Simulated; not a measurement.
# NiPt₃: magnetic order against temperature

NiPt₃ in the cubic space group Pm3̄m, with a = 3.855 Å. Classical Heisenberg spins (512 of them), simulated by Monte Carlo with exchange couplings computed with PBEsol.

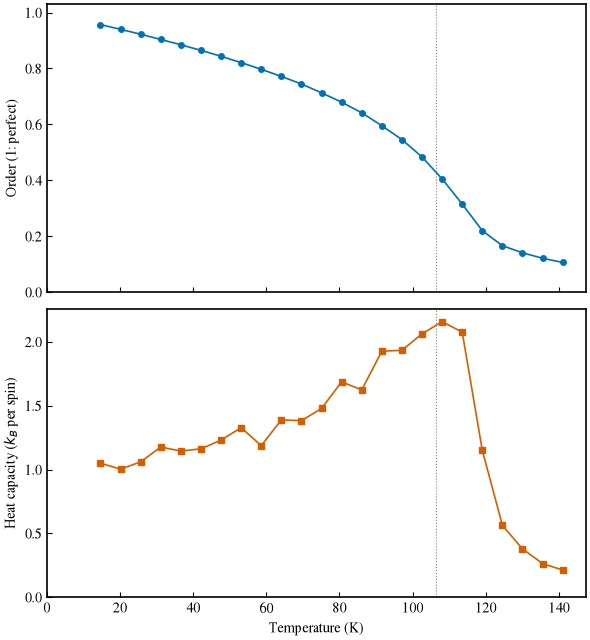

The heat capacity peaks near 106 K, where the ferromagnetic order breaks down. Mean-field theory with the same couplings puts the transition at 130 K, about 20 % higher, because it leaves out the fluctuations of neighbouring spins. Couplings and temperature belong to the order that was computed; the real material may order differently. Above the peak a little order remains because the simulated piece of crystal is finite, and the scatter of the points is statistical. Towards low temperature the heat capacity tends to one k_B per spin, not to zero: the spins are classical vectors.

The structure is taken as given: this run doesn't tell whether it is the form that the compound takes at room conditions.

The run (SCF, exchange couplings and bands, from a saved state, PBEsol, spin-polarised, NiPt3, 4 atoms, k-mesh 10×10×10, cutoff 420 eV) took 4.9 min on 4 threads of Arm Neoverse V1, shared host. The earlier runs whose files it reads are not counted.
